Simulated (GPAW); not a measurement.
# Local fields in the dielectric function of KBr (Fm-3m), part 2 of 2

Aim: the dielectric function of KBr (Fm-3m), with and without local fields.

GPAW 26.7.0; PBE and many-body steps on it, plane waves.

So far. Step 4 (ALDA response): The static value is 2.57. Step 5 (RPA response, local-field cutoff (8×8×8 mesh, 95 bands …): The static value is 2.42.

## Step 6: RPA response, fewer bands (8×8×8 mesh, 10 bands, screening to 50 eV, broadening 0.2 eV)

Level of this step: linear response, RPA, on PBE, plane waves, PAW (GPAW).

run.py reads:

```python
import json
import numpy as np
from gpaw.mpi import world
from gpaw.response.df import DielectricFunction

df = DielectricFunction('full.gpw',
    ecut=50,
    nbands=10,
    eta=0.2,
    frequencies={'type': 'nonlinear', 'domega0': 0.05, 'omega2': 10.0},
    intraband=False,
    txt='df.txt')
res = {'optical': {}, 'eels': []}
for d in 'x':
    y0, y = df.get_dielectric_function(direction=d, xc='RPA', filename=None)
    res['optical'][d] = [y0.real, y0.imag, y.real, y.imag]
res['w'] = df.get_frequencies()
for q_c in []:
    res['eels'].append(df.get_eels_spectrum(q_c=q_c, xc='RPA', filename=None))

if world.rank == 0:
    with open('result.json', 'w') as f:
        json.dump(res, f, default=lambda x: x.tolist())
```

Started as:

```bash
$ mpirun -n 4 gpaw python run.py
```

Numbers of over 12 decimals in the logs are rounded to 6 here.

What it wrote:

```text
Using integrator: PointIntegrator
NonLinearFrequencyDescriptor(from 0.000 to 35.993 eV, 290 points)
Nonperiodic BCs:  [False False False]
Using integrator: PointIntegrator
NonLinearFrequencyDescriptor(from 0.000 to 35.993 eV, 290 points)
Nonperiodic BCs:  [False False False]

Calculating chi0 body with:
    Ground state adapter containing:
    Number of spins: 1
    Number of kpoints: 512
    Number of irreducible kpoints: 29
    Number of completely occupied states: 8
    Number of partially occupied states: 8
    Occupied states memory: 1.6875 M / cpu

[...]
Ground state adapter containing:
    Number of spins: 1
    Number of kpoints: 512
    Number of irreducible kpoints: 29
    Number of completely occupied states: 8
    Number of partially occupied states: 8
    Occupied states memory: 1.6875 M / cpu

    Linear response parametrization:
    Number of frequency points: 290
    Planewave cutoff: 50.0
    Number of bands: 10
    Number of planewaves: 59
    Broadening (eta): 0.2
Integrating chi0 head and wings.

Symmetries of q_c:
    Direct symmetries (Uq -> q): 48
    Indirect symmetries (TUq -> q): 0
In total 48 allowed symmetries.

  [... matrices ...]
29 groups of equivalent kpoints. 94.3359375% reduction.

Integral kind: spectral function wings
```

Wall time 5.9 s (4 MPI ranks of Intel Xeon Platinum 8259CL at 2.50GHz (Skylake/Cascade Lake), shared host); peak memory 0.59 GiB.

Numbers from this step:

- ε at zero frequency: 1.784
- the same without local fields: 1.843

## Step 7: RPA response, scissors (8×8×8 mesh, 95 bands, screening to 50 eV, broadening 0.2 eV)

Edit run.py of step 6 so:

```diff
@@ -7,3 +7,3 @@
     ecut=50,
-    nbands=10,
+    nbands=95,
     eta=0.2,
@@ -11,2 +11,3 @@
     intraband=False,
+    eshift=0.5,
     txt='df.txt')
```

Started as:

```bash
$ mpirun -n 4 gpaw python run.py
```

What it wrote:

```text
Using integrator: PointIntegrator
NonLinearFrequencyDescriptor(from 0.000 to 92.610 eV, 384 points)
Nonperiodic BCs:  [False False False]
Using integrator: PointIntegrator
NonLinearFrequencyDescriptor(from 0.000 to 92.610 eV, 384 points)
Nonperiodic BCs:  [False False False]

Calculating chi0 body with:
    Ground state adapter containing:
    Number of spins: 1
    Number of kpoints: 512
    Number of irreducible kpoints: 29
    Number of completely occupied states: 8
    Number of partially occupied states: 8
    Occupied states memory: 1.6875 M / cpu

[...]
Ground state adapter containing:
    Number of spins: 1
    Number of kpoints: 512
    Number of irreducible kpoints: 29
    Number of completely occupied states: 8
    Number of partially occupied states: 8
    Occupied states memory: 1.6875 M / cpu

    Linear response parametrization:
    Number of frequency points: 384
    Planewave cutoff: 50.0
    Number of bands: 95
    Number of planewaves: 59
    Broadening (eta): 0.2
Integrating chi0 head and wings.

Symmetries of q_c:
    Direct symmetries (Uq -> q): 48
    Indirect symmetries (TUq -> q): 0
In total 48 allowed symmetries.

  [... matrices ...]
29 groups of equivalent kpoints. 94.3359375% reduction.

Integral kind: spectral function wings
```

Wall time 10 s (4 MPI ranks); peak memory 1.1 GiB; 40 s of CPU time.

Numbers from this step:

- ε at zero frequency: 2.297
- the same without local fields: 2.731

The static value is 2.30.

The ε₂ has structure finer than the step of the table below, so its rows give means over 2.5 eV, whole bins alone (the curve runs from 0 to 39.8 eV). Peaks (eV: height): xx, no local fields 7.60: 4.10, 9.80: 4.03, 15.40: 1.63, 21.20: 1.82; xx, local fields 7.80: 2.65, 10.60: 2.45, 16.80: 1.08.

RPA, broadening 0.2 eV. ε₂ against photon energy; means over each step:

| photon energy (eV) | xx, no local fields | xx, local fields |
| --- | --- | --- |
| 2.5 | 0.0291 | 0.0207 |
| 5.0 | 0.431 | 0.337 |
| 7.5 | 2.79 | 1.87 |
| 10.0 | 2.89 | 1.94 |
| 12.5 | 0.935 | 1.02 |
| 15.0 | 1.06 | 0.519 |
| 17.5 | 0.651 | 0.792 |
| 20.0 | 1.10 | 0.693 |
| 22.5 | 1.28 | 0.572 |
| 25.0 | 0.443 | 0.483 |
| 27.5 | 0.179 | 0.510 |
| 30.0 | 0.162 | 0.303 |
| 32.5 | 0.0844 | 0.351 |
| 35.0 | 0.0478 | 0.257 |
| 37.5 | 0.0349 | 0.171 |

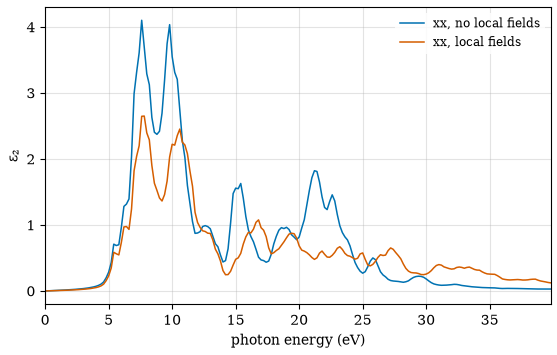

ε₂ against photon energy.

## Step 8: RPA response, more bands than the file holds (8×8×8 mesh, 285 bands, screening to 30 eV, broadening 0.2 eV)

Edit run.py of step 7 so:

```diff
@@ -6,4 +6,4 @@
 df = DielectricFunction('full.gpw',
-    ecut=50,
-    nbands=95,
+    ecut=30,
+    nbands=285,
     eta=0.2,
@@ -11,3 +11,2 @@
     intraband=False,
-    eshift=0.5,
     txt='df.txt')
```

Started as:

```bash
$ mpirun -n 4 gpaw python run.py
```

What it wrote:

```text

--- the script ended with ---
AssertionError: (285, 110)
```

Elapsed: 14 s, on 4 MPI ranks; peak memory 0.59 GiB.

The run stopped with an error after 14 s.

The fault put into this input: more bands than the file holds.

## Step 9: The runs together

Times are wall times on 4 MPI ranks of Intel Xeon Platinum 8259CL at 2.50GHz (Skylake/Cascade Lake), shared host, good to a factor of about two.

| run | ε(0) | without local fields | time |
| --- | --- | --- | --- |
| RPA response | 2.36 | 2.83 | 44 s |
| ALDA response | 2.57 | 2.83 | 16 s |
| RPA response, local-field cutoff (8×8×8 mesh, 95 bands, screening to 15 eV, broadening 0.2 eV) | 2.42 | 2.83 | 14 s |
| RPA response, fewer bands (8×8×8 mesh, 10 bands, screening to 50 eV, broadening 0.2 eV) | 1.78 | 1.84 | 5.9 s |
| RPA response, scissors (8×8×8 mesh, 95 bands, screening to 50 eV, broadening 0.2 eV) | 2.30 | 2.73 | 10 s |

## Step 10: Results

```json
{
 "RPA response": "ε(0) 2.36",
 "ALDA response": "ε(0) 2.57",
 "RPA response, local-field cutoff (8×8×8 mesh, 95 bands, screening to 15 eV, broadening 0.2 eV)": "ε(0) 2.42",
 "RPA response, fewer bands (8×8×8 mesh, 10 bands, screening to 50 eV, broadening 0.2 eV)": "ε(0) 1.78",
 "RPA response, scissors (8×8×8 mesh, 95 bands, screening to 50 eV, broadening 0.2 eV)": "ε(0) 2.30"
}
```

In words: In the optical limit the electronic ε(0) is 2.36, against 2.83 without local fields. ALDA response: ε(0) = 2.57. RPA response, local-field cutoff (8×8×8 mesh, 95 bands, screening to 15 eV, broadening 0.2 eV): ε(0) = 2.42. RPA response, fewer bands (8×8×8 mesh, 10 bands, screening to 50 eV, broadening 0.2 eV): ε(0) = 1.78. RPA response, scissors (8×8×8 mesh, 95 bands, screening to 50 eV, broadening 0.2 eV): ε(0) = 2.30. ε(0) converges slowly with a Γ-centred mesh, and this one is not shown settled. Unless a shift is named, the levels are those of the density functional, and only a kernel with a long-range part can bind an exciton.

[Paths, hosts, dates, memory and timing lines, banners, echoed tables and standing remarks are left out of the program output.]

[Logs are printed without paths, hosts, clocks, repeated set-up lines and the standing remarks that a program may print on its own settings, such as how far it seeks lower states.]

[Runs of the session that timed out or met a known fault of the program may be left out.]

[Hosts, paths, dates, database ids (printed as entryN), source tags and the programs' standing remarks are cut or masked in the printed files.]
